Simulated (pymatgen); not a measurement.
# Simulated X-ray powder pattern of CdI₂

CdI₂ in the trigonal space group P3̄m1, a = 4.289 Å and c = 36.373 Å (computed by DFT). What is shown is a simulation from the crystal structure: X-rays of 1.39222 Å, from 2° to 35°, kinematic theory, B factors of 0.2 to 0.3 Å². Lines under 0.5 % of the strongest are left out.

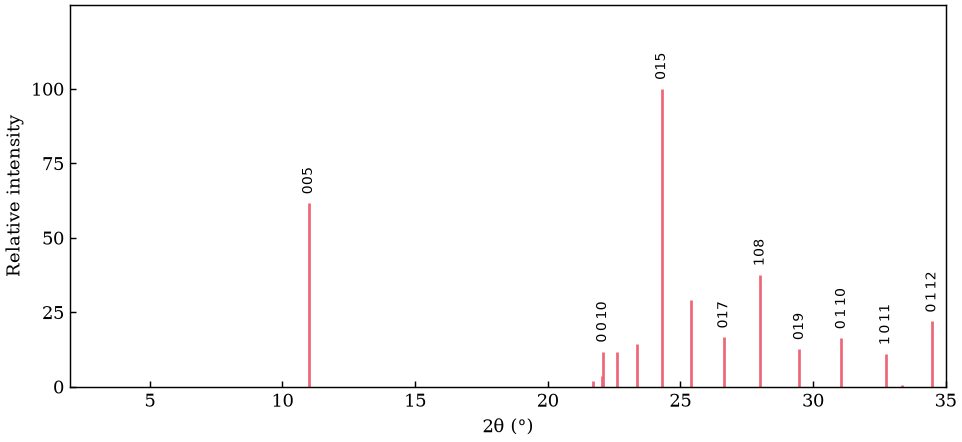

The strongest line is (015) at 2θ = 24.29°, which by Bragg's law belongs to a spacing of 3.308 Å. The next strongest, (005) at 10.98°, reaches 62 % of it. Towards low angles the pattern ends with (005) at 10.98°, from planes 7.275 Å apart. The lines (005) and (0 0 10) are orders of reflection by the same planes, stacked along the long c axis.

The nine strongest lines:

```
2θ (°)  d (Å)     hkl  planes  relative intensity
 10.98  7.275     005       2                  62
 23.36  3.439     104      12                  14
 24.29  3.308     015      12                 100
 25.39  3.167     106      12                  29
 26.64  3.022     017      12                  17
 28.01  2.877     108      12                  37
 29.49  2.735     019      12                  13
 31.07  2.599  0 1 10      12                  16
 34.48  2.349  0 1 12      12                  22
```

The run (pymatgen, X-ray powder pattern, CdI2) took 2.7 s on 1 thread of Arm Neoverse N1, shared host.
